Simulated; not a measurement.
# The two refractive indices of WS₂

Tungstenite (WS₂), hexagonal, space group P6₃/mmc (No. 194), with a = 3.180 Å and c = 12.500 Å. The response was computed with PBE, for independent particles, on a mesh of 9 × 9 × 2 k-points.

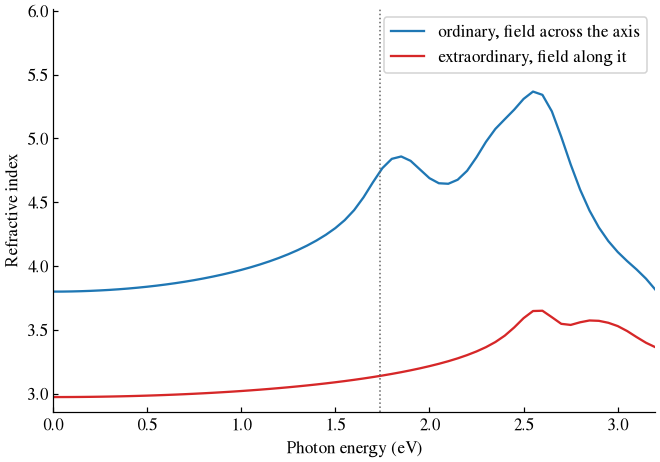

| photon energy (eV) | ordinary | extraordinary | difference |
| --- | --- | --- | --- |
| 0 | 3.799 | 2.972 | −0.827 |
| 1 | 3.969 | 3.020 | −0.949 |

In this calculation the crystal is optically negative below the gap: light polarised along the optic axis sees the lower index, and the difference far below the gap is −0.827. At 1.6 eV, just below the smallest vertical gap on the mesh of 1.74 eV, it is −1.330. The dotted line marks that gap. The run leaves out local fields, which act differently on the two directions, so the difference may come out otherwise with them.

Small bumps, above all near the onset, can be left over from the k-mesh. The smallest gap of all, 1.19 eV on the mesh, is indirect; the weak absorption that sets in there needs phonons and is missing here. PBE as a rule gives too small a gap, while the missing spin–orbit coupling, sizeable for W, as a rule widens it.

Measured cost: 45 s on 4 threads of Arm Neoverse V2, shared host (SCF and optical response, PBE, WS2, 6 atoms, k-mesh 8×8×2, cutoff 420 eV, dense mesh 9×9×2).
